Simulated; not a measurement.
# GaNa+ (quartet): one geometry, many settings

What do other methods and options give for GaNa+ (quartet) at this geometry, and how long do they take?

Method: the settings change from run to run; program: unnamed code, Gaussian basis.

11 further runs of the same task are left out: 2 for a known fault of the program, 3 that didn't finish, 6 set aside as unsound or not needed. Runs told in other sessions of the task aren't counted.

## (1) The system

The geometry is a PBE0/def2-TZVP stationary point (not a proven minimum). No spin-orbit coupling is included. The filled d shell of Ga may be among the frozen orbitals whatever the setting's name suggests.

2 atoms, charge 1, spin multiplicity 4.

Atoms are counted from 1 here; the program's logs count them from 0.

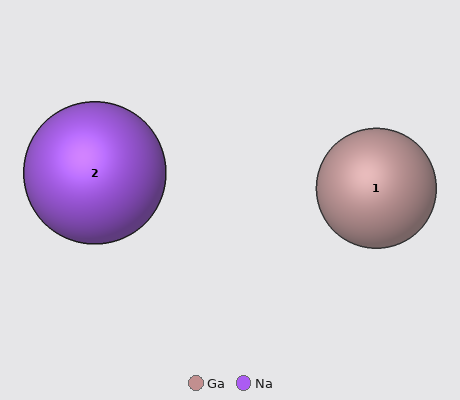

The structure; gallium pink, sodium purple; atoms are numbered from 1 in the order of the file.

## (2) CCSD/cc-pVDZ

in.yaml reads:

```yaml
crystal:
  periodic: [false, false, false]
  atoms:
    - {symbol: Ga, position_ang: [0.000000, 0.000000, 0.000000]}
    - {symbol: Na, position_ang: [0.000000, 0.000000, 3.394200]}
basis:
  gaussian: {orbitals: cc-pVDZ}
total_charge: 1
magnetization: {spin_polarized: true, initial_magnetization: 3}
hamiltonian: {xc: {name: PBE0}}
correlation: {method: ccsd, electrons: outside_noble_gas}
output: {forces: true}
```

Run with:

```console
> dft run in.yaml --threads 1 --pin off --events-out ev --progress --plain --max-ram 2393MiB
```

Output, shortened:

```text
Functional definition: PBE0
  name "PBE0"
  cite "Adamo & Barone, J. Chem. Phys. 110, 6158 (1999) doi:10.1063/1.478522"
  cite "Perdew, Burke & Ernzerhof, Phys. Rev. Lett. 77, 3865 (1996) doi:10.1103/PhysRevLett.77.3865"
  parent pbe
[...]
491 factors; integrals over basis functions are off by at most 4.9e-4 eV
[...]
mean field -56772.75255488 eV, -2086.3601744382 hartree, gradient 9.2e-6 eV, S^2 3.751037; 2 other end points of the search recorded, 0 dependent functions left out
19 core orbitals not correlated: weight in the atoms' cores, before any rotation towards them, 1.000 or more for the frozen orbitals, at most 0.000 for the correlated occupied ones
reference -56729.16157216 eV, -2084.7582353700 hartree; 3, 0 occupied and 23, 26 virtual orbitals, 491 factors
second order -0.18604301 eV of doubles, -0.03788625 eV of singles
cycle   1  -0.29929441 eV  change   -7.5e-2 eV  update   3.2e-2
[...]
cycle  10  -0.34195396 eV  change    1.0e-7 eV  update   7.9e-8
[...]
Total energy: -56729.50352611 eV, -2084.7708019461 hartree
Atom 0 at     0.000000     0.000000     0.000000 Å, force     0.000000     0.000000    -0.052560 eV/Å
Atom 1 at     0.000000     0.000000     3.394200 Å, force     0.000000     0.000000     0.052560 eV/Å
Dipole moment:     0.000000     0.000000     1.853964 e Å
```

It took 4.4 s on 1 thread of Arm Neoverse V2, shared host.

From the report: ⟨S²⟩ of the determinant 3.751 (pure quartet: 3.75); correlation -0.3420 eV; T1 0.033; largest double amplitude 0.03. The orbitals are Kohn-Sham ones, so correlation energy and T1 don't compare with those on Hartree-Fock orbitals.

## (3) CISD/def2-SVPD

in.yaml reads:

```yaml
crystal:
  periodic: [false, false, false]
  atoms:
    - {symbol: Ga, position_ang: [0.000000, 0.000000, 0.000000]}
    - {symbol: Na, position_ang: [0.000000, 0.000000, 3.394200]}
basis:
  gaussian: {orbitals: def2-SVPD}
total_charge: 1
magnetization: {spin_polarized: false, initial_magnetization: 3}
correlation: {active_space: {ras: {orbitals: [0, 3, 34], electrons: 3, max_holes: 2, max_particles: 2}, fixed_orbitals: true}}
```

The command is unchanged.

Output:

```text
Functional definition: HF
  name "HF"
  cite "Fock, Z. Phys. 61, 126 (1930) doi:10.1007/BF01340294"
  parent pbe
  exchange = exact_x
  correlation = 0
520 factors; integrals over basis functions are off by at most 6.1e-4 eV
mean field evaluation 1: about -56721.3714 eV, gradient 5.0e0 eV
mean field evaluation 2: about -56721.3761 eV, gradient 5.0e0 eV
mean field evaluation 4: about -56721.8969 eV, gradient 4.1e-1 eV
mean field evaluation 8: about -56721.9006 eV, gradient 1.8e-3 eV
mean field evaluation 16: about -56721.9006 eV, gradient 1.1e-2 eV
mean field evaluation 32: about -56721.9006 eV, gradient 1.8e-6 eV
mean field evaluation 64: about -56721.8355 eV, gradient 9.3e-1 eV
mean field evaluation 96: about -56721.8947 eV, gradient 4.2e-2 eV
mean field -56721.90061349 eV, -2084.4914000605 hartree, gradient 3.1e-6 eV, S^2 3.750000; 10 other end points of the search recorded, 0 dependent functions left out
reference -56721.90061349 eV, -2084.4914000605 hartree; 22, 19 occupied and 34, 37 virtual orbitals, 520 factors
state -56722.19463750 eV, -2084.5022052437 hartree
Total energy: -56722.19463750 eV, -2084.5022052437 hartree
```

It took 1.8 s on 1 thread of Arm Neoverse V2, shared host.

From the report: 472 determinants.

## (4) CCSDT(Q) on UHF/def2-mTZVP

in.yaml reads:

```yaml
crystal:
  periodic: [false, false, false]
  atoms:
    - {symbol: Ga, position_ang: [0.000000, 0.000000, 0.000000]}
    - {symbol: Na, position_ang: [0.000000, 0.000000, 3.394200]}
basis:
  gaussian: {orbitals: def2-mTZVP, fitting: {mean_field: def2-universal-jkfit}}
total_charge: 1
magnetization: {spin_polarized: true, initial_magnetization: 3}
correlation: {method: ccsdt_q, electrons: outside_noble_gas, diis_vectors: 2}
scf: {lower_state_search: full}
```

Same command.

Output, shortened:

```text
Functional definition: HF
  name "HF"
  cite "Fock, Z. Phys. 61, 126 (1930) doi:10.1007/BF01340294"
  parent pbe
[...]
378 factors; integrals over basis functions are off by at most 4.8e-2 eV
[...]
mean field -56730.10406698 eV, -2084.7928714160 hartree, gradient 1.1e-6 eV, S^2 3.752309; 12 other end points of the search recorded, 0 dependent functions left out
determinant -56730.10406698 eV, -2084.7928714160 hartree, with singles and doubles -56730.38279360 eV, -2084.8031144301 hartree
determinant -56729.41976877 eV, -2084.7677239206 hartree, with singles and doubles -56729.69973915 eV, -2084.7780126424 hartree
determinant -56727.12648003 eV, -2084.6834471139 hartree, with singles and doubles -56727.27884069 eV, -2084.6890462648 hartree
19 core orbitals not correlated: weight in the atoms' cores, before any rotation towards them, 1.000 or more for the frozen orbitals, at most 0.000 for the correlated occupied ones
reference -56730.10406698 eV, -2084.7928714160 hartree; 3, 0 occupied and 28, 31 virtual orbitals, 378 factors
second order -0.18684073 eV of doubles, -0.00000000 eV of singles
cycle   1  -0.24827421 eV  change   -6.1e-2 eV  update   2.5e-2
[...]
cycle  11  -0.28365867 eV  change    3.1e-8 eV  update   1.1e-7
perturbative correction 0.00000000 eV, 0.0000000000 hartree
Total energy: -56730.38772565 eV, -2084.8032956798 hartree
```

Wall time 3.3 s (1 thread of Arm Neoverse V2, shared host).

From the report: ⟨S²⟩ of the determinant 3.752 (pure quartet: 3.75); correlation -0.2837 eV; T1 0.004; largest double amplitude 0.03.

## (5) CCSDT on ROHF/x2c-TZVPPall

in.yaml reads:

```yaml
crystal:
  periodic: [false, false, false]
  atoms:
    - {symbol: Ga, position_ang: [0.000000, 0.000000, 0.000000]}
    - {symbol: Na, position_ang: [0.000000, 0.000000, 3.394200]}
basis:
  gaussian: {orbitals: x2c-TZVPPall}
total_charge: 1
magnetization: {spin_polarized: false, initial_magnetization: 3}
correlation: {method: ccsdt, electrons: outside_noble_gas}
scf: {lower_state_search: off}
```

The command is unchanged.

Output, shortened:

```text
Functional definition: HF
  name "HF"
  cite "Fock, Z. Phys. 61, 126 (1930) doi:10.1007/BF01340294"
  parent pbe
[...]
955 factors; integrals over basis functions are off by at most 2.0e-7 eV
[...]
mean field -57251.42878247 eV, -2103.9512013435 hartree, gradient 5.8e-6 eV, S^2 3.750000; 0 other end points of the search recorded, 0 dependent functions left out
19 core orbitals not correlated: weight in the atoms' cores, before any rotation towards them, 1.000 or more for the frozen orbitals, at most 0.000 for the correlated occupied ones
reference -57251.42878247 eV, -2103.9512013435 hartree; 3, 0 occupied and 58, 61 virtual orbitals, 955 factors
second order -0.22225279 eV of doubles, -0.00000105 eV of singles
cycle   1  -0.29225820 eV  change   -7.0e-2 eV  update   2.8e-2
[...]
cycle  10  -0.33613861 eV  change    4.3e-8 eV  update   2.1e-7
Total energy: -57251.76492108 eV, -2103.9635542097 hartree
Relativity: scalar
Checks for a lower state left out: stability, starts, cluster_reference, orbital_swaps, neighbouring_geometries, increment
```

It took 8.5 s on 1 thread of Arm Neoverse V2, shared host; peak memory 0.41 GiB.

From the report: correlation -0.3361 eV; T1 0.004; largest double amplitude 0.03.

## (6) CCSDT on ROHF/def2-SVPD

in.yaml: that of step 5 with these lines changed.

```diff
@@ -6,3 +6,3 @@
 basis:
-  gaussian: {orbitals: x2c-TZVPPall}
+  gaussian: {orbitals: def2-SVPD}
 total_charge: 1
@@ -10,2 +10,2 @@
 correlation: {method: ccsdt, electrons: outside_noble_gas}
-scf: {lower_state_search: off}
+output: {forces: true}
```

The command is unchanged.

Output, shortened:

```text
Functional definition: HF
  name "HF"
  cite "Fock, Z. Phys. 61, 126 (1930) doi:10.1007/BF01340294"
  parent pbe
[...]
835 factors; integrals over basis functions are off by at most 1.4e-7 eV
[...]
mean field -56721.90061693 eV, -2084.4914001871 hartree, gradient 3.8e-6 eV, S^2 3.750000; 10 other end points of the search recorded, 0 dependent functions left out
[...]
determinant -56721.90061693 eV, -2084.4914001871 hartree, with singles and doubles -56722.18996731 eV, -2084.5020336175 hartree
determinant -56721.18414658 eV, -2084.4650703873 hartree, with singles and doubles -56721.47888533 eV, -2084.4759018365 hartree
determinant -56718.79442088 eV, -2084.3772495875 hartree, with singles and doubles -56718.96124353 eV, -2084.3833802069 hartree
19 core orbitals not correlated: weight in the atoms' cores, before any rotation towards them, 1.000 or more for the frozen orbitals, at most 0.000 for the correlated occupied ones
reference -56721.90061693 eV, -2084.4914001871 hartree; 3, 0 occupied and 34, 37 virtual orbitals, 835 factors
second order -0.18941746 eV of doubles, -0.00000079 eV of singles
cycle   1  -0.25542455 eV  change   -6.6e-2 eV  update   2.8e-2
[...]
cycle  11  -0.29636602 eV  change   -1.4e-8 eV  update   8.6e-8
[...]
Total energy: -56722.19698295 eV, -2084.5022914374 hartree
Atom 0 at     0.000000     0.000000     0.000000 Å, force    -0.000000     0.000000    -0.100091 eV/Å
Atom 1 at     0.000000     0.000000     3.394200 Å, force     0.000000     0.000000     0.100091 eV/Å
Dipole moment:    -0.000000     0.000000     1.857908 e Å
```

Run time: 12 s. Hardware: 1 thread of Arm Neoverse V2, shared host.

From the report: correlation -0.2964 eV; T1 0.004; largest double amplitude 0.03.

## (7) CISDT/cc-pVTZ-DK

in.yaml reads:

```yaml
crystal:
  periodic: [false, false, false]
  atoms:
    - {symbol: Ga, position_ang: [0.000000, 0.000000, 0.000000]}
    - {symbol: Na, position_ang: [0.000000, 0.000000, 3.394200]}
basis:
  gaussian: {orbitals: cc-pVTZ-DK}
total_charge: 1
magnetization: {spin_polarized: false, initial_magnetization: 3}
correlation: {active_space: {ras: {orbitals: [0, 3, 55], electrons: 3, max_holes: 3, max_particles: 3}, fixed_orbitals: true}}
accuracy: high
```

Same command.

Output:

```text
Functional definition: HF
  name "HF"
  cite "Fock, Z. Phys. 61, 126 (1930) doi:10.1007/BF01340294"
  parent pbe
  exchange = exact_x
  correlation = 0
1009 factors; integrals over basis functions are off by at most 4.5e-9 eV
mean field evaluation 1: about -57251.2191 eV, gradient 4.8e0 eV
mean field evaluation 2: about -57251.2426 eV, gradient 4.8e0 eV
mean field evaluation 4: about -57251.7911 eV, gradient 1.7e0 eV
mean field evaluation 8: about -57251.8171 eV, gradient 2.8e-1 eV
mean field evaluation 16: about -57251.8182 eV, gradient 7.4e-8 eV
mean field evaluation 32: about -57249.6429 eV, gradient 6.3e0 eV
mean field evaluation 64: about -57249.6429 eV, gradient 6.3e0 eV
mean field -57251.81819286 eV, -2103.9655119116 hartree, gradient 7.4e-8 eV, S^2 3.750000; 9 other end points of the search recorded, 0 dependent functions left out
reference -57251.81819286 eV, -2103.9655119116 hartree; 22, 19 occupied and 55, 58 virtual orbitals, 1009 factors
state -57252.14934858 eV, -2103.9776816598 hartree
Total energy: -57252.14934858 eV, -2103.9776816598 hartree
Relativity: scalar
```

It took 4.8 s on 1 thread of Arm Neoverse V2, shared host.

From the report: 7,728 determinants.

## (8) BCCD(T) on ROHF/cc-pVDZ

in.yaml reads:

```yaml
crystal:
  periodic: [false, false, false]
  atoms:
    - {symbol: Ga, position_ang: [0.000000, 0.000000, 0.000000]}
    - {symbol: Na, position_ang: [0.000000, 0.000000, 3.394200]}
basis:
  gaussian: {orbitals: cc-pVDZ}
total_charge: 1
magnetization: {spin_polarized: false, initial_magnetization: 3}
correlation: {method: bccd_t, electrons: outside_noble_gas, diis_vectors: 4}
accuracy: high
scf: {lower_state_search: off}
output: {forces: true}
```

Same command.

Output, shortened:

```text
Functional definition: HF
  name "HF"
  cite "Fock, Z. Phys. 61, 126 (1930) doi:10.1007/BF01340294"
  parent pbe
[...]
864 factors; integrals over basis functions are off by at most 4.4e-9 eV
[...]
mean field -56729.34466661 eV, -2084.7649639669 hartree, gradient 1.8e-8 eV, S^2 3.750000; 0 other end points of the search recorded, 0 dependent functions left out
19 core orbitals not correlated: weight in the atoms' cores, before any rotation towards them, 1.000 or more for the frozen orbitals, at most 0.000 for the correlated occupied ones
reference -56729.34466661 eV, -2084.7649639669 hartree; 3, 0 occupied and 23, 26 virtual orbitals, 864 factors
second order -0.18149109 eV of doubles, -0.00000069 eV of singles
cycle   1  -0.24618803 eV  change   -6.5e-2 eV  update   2.7e-2
[...]
cycle  16  -0.28406616 eV  change   1.6e-10 eV  update  2.9e-10
perturbative correction -0.00082720 eV, -0.0000303991 hartree
[...]
Total energy: -56729.62955996 eV, -2084.7754336047 hartree
Atom 0 at     0.000000     0.000000     0.000000 Å, force    -0.000000     0.000000    -0.049177 eV/Å
Atom 1 at     0.000000     0.000000     3.394200 Å, force     0.000000    -0.000000     0.049177 eV/Å
Dipole moment:    -0.000000    -0.000000     1.852911 e Å
Checks for a lower state left out: starts, cluster_reference, orbital_swaps, neighbouring_geometries, increment
```

Run time: 2.9 s. Hardware: 1 thread of Arm Neoverse V2, shared host.

From the report: correlation -0.2849 eV; largest double amplitude 0.03.

## (9) CCSDT(Q) on ROHF/6-31G*

in.yaml reads:

```yaml
crystal:
  periodic: [false, false, false]
  atoms:
    - {symbol: Ga, position_ang: [0.000000, 0.000000, 0.000000]}
    - {symbol: Na, position_ang: [0.000000, 0.000000, 3.394200]}
basis:
  gaussian: {orbitals: "6-31G*"}
total_charge: 1
magnetization: {spin_polarized: false, initial_magnetization: 3}
correlation: {method: ccsdt_q, electrons: outside_noble_gas}
accuracy: high
output: {forces: true}
```

Same command.

Output, shortened:

```text
Functional definition: HF
  name "HF"
  cite "Fock, Z. Phys. 61, 126 (1930) doi:10.1007/BF01340294"
  parent pbe
[...]
852 factors; integrals over basis functions are off by at most 3.9e-9 eV
[...]
mean field -56722.36481365 eV, -2084.5084591018 hartree, gradient 4.5e-8 eV, S^2 3.750000; 10 other end points of the search recorded, 0 dependent functions left out
[...]
determinant -56722.36481365 eV, -2084.5084591018 hartree, with singles and doubles -56722.61904116 eV, -2084.5178017904 hartree
determinant -56721.59796205 eV, -2084.4802778252 hartree, with singles and doubles -56721.84994765 eV, -2084.4895381255 hartree
determinant -56719.30828506 eV, -2084.3961337480 hartree, with singles and doubles -56719.46277266 eV, -2084.4018110626 hartree
19 core orbitals not correlated: weight in the atoms' cores, before any rotation towards them, 1.000 or more for the frozen orbitals, at most 0.000 for the correlated occupied ones
reference -56722.36481365 eV, -2084.5084591018 hartree; 3, 0 occupied and 32, 35 virtual orbitals, 852 factors
second order -0.16953636 eV of doubles, -0.00000089 eV of singles
cycle   1  -0.22662565 eV  change   -5.7e-2 eV  update   2.4e-2
[...]
cycle  15  -0.25955029 eV  change  -4.4e-11 eV  update  2.6e-10
perturbative correction 0.00000000 eV, 0.0000000000 hartree
[...]
Total energy: -56722.62436394 eV, -2084.5179973990 hartree
Atom 0 at     0.000000     0.000000     0.000000 Å, force    -0.000000     0.000000    -0.008646 eV/Å
Atom 1 at     0.000000     0.000000     3.394200 Å, force     0.000000    -0.000000     0.008646 eV/Å
Dipole moment:     0.000000     0.000000     1.880528 e Å
```

Run time: 19 s. Hardware: 1 thread of Arm Neoverse V2, shared host; peak memory 0.25 GiB.

From the report: correlation -0.2596 eV; T1 0.004; largest double amplitude 0.03.

## (10) CCSD/def2-SVP

in.yaml reads:

```yaml
crystal:
  periodic: [false, false, false]
  atoms:
    - {symbol: Ga, position_ang: [0.000000, 0.000000, 0.000000]}
    - {symbol: Na, position_ang: [0.000000, 0.000000, 3.394200]}
basis:
  gaussian: {orbitals: def2-SVP}
total_charge: 1
magnetization: {spin_polarized: false, initial_magnetization: 3}
hamiltonian: {xc: {name: r2SCAN}}
correlation: {method: ccsd, electrons: valence}
```

The command is unchanged.

Output, shortened:

```text
Functional definition: r2SCAN
  name "r2SCAN"
  cite "Furness, Kaplan, Ning, Perdew & Sun, J. Phys. Chem. Lett. 11, 8208 (2020) doi:10.1021/acs.jpclett.0c02405"
  cite "Furness, Kaplan, Ning, Perdew & Sun, J. Phys. Chem. Lett. 11, 9248 (2020) doi:10.1021/acs.jpclett.0c03077"
  parent r2scan
[...]
454 factors; integrals over basis functions are off by at most 7.6e-4 eV
[...]
mean field -56773.93029776 eV, -2086.4034556905 hartree, gradient 1.1e-6 eV, S^2 3.750000; 13 other end points of the search recorded, 0 dependent functions left out
[...]
10 core orbitals not correlated: weight in the atoms' cores, before any rotation towards them, 1.000 or more for the frozen orbitals, at most 0.000 for the correlated occupied ones
reference -56721.52996252 eV, -2084.4777788888 hartree; 12, 9 occupied and 25, 28 virtual orbitals, 454 factors
second order -4.28430933 eV of doubles, -0.30372633 eV of singles
cycle   1  -3.82333917 eV  change    7.4e-1 eV  update   7.4e-2
[...]
cycle   8  -4.08854833 eV  change   -1.3e-5 eV  update   1.2e-5
Total energy: -56725.61851085 eV, -2084.6280302686 hartree
```

Run time: 17 s. Hardware: 1 thread of Arm Neoverse V2, shared host.

From the report: correlation -4.0885 eV; T1 0.014; largest double amplitude 0.03. The orbitals are Kohn-Sham ones, so correlation energy and T1 don't compare with those on Hartree-Fock orbitals.

## (11) All runs side by side

```tsv
level	correlated	functions	energy (eV)	time
CCSD/cc-pVDZ (on PBE0 orbitals)	outside noble gas	45	-56729.5035	4.4 s
CISD/def2-SVPD	outside noble gas	56	-56722.1946	1.8 s
CCSDT(Q) on UHF/def2-mTZVP	outside noble gas	50	-56730.3877	3.3 s
CCSDT on ROHF/x2c-TZVPPall	outside noble gas	80	-57251.7649	8.5 s
CCSDT on ROHF/def2-SVPD	outside noble gas	56	-56722.1970	12 s
CISDT/cc-pVTZ-DK	outside noble gas	77	-57252.1493	4.8 s
BCCD(T) on ROHF/cc-pVDZ	outside noble gas	45	-56729.6296	2.9 s
CCSDT(Q) on ROHF/6-31G*	outside noble gas	54	-56722.6244	19 s
CCSD/def2-SVP (on r2SCAN orbitals)	valence	47	-56725.6185	17 s
```

## (12) Summary of results

```
quantity                          value
    runs                              9
quickest          CISD/def2-SVPD, 1.8 s
 slowest  CCSDT(Q) on ROHF/6-31G*, 19 s
```

Total energies in different bases, with other cores or another treatment of relativity can't be set against each other. «valence» and «outside noble gas» are the program's key words; the logs give how many orbitals each freezes, and for Ga to Kr the 3d shell needn't follow the word's plain sense. CCSDT(Q) on ROHF/6-31G* took 10 times as long as CISD/def2-SVPD; the jobs differ in more than the method.
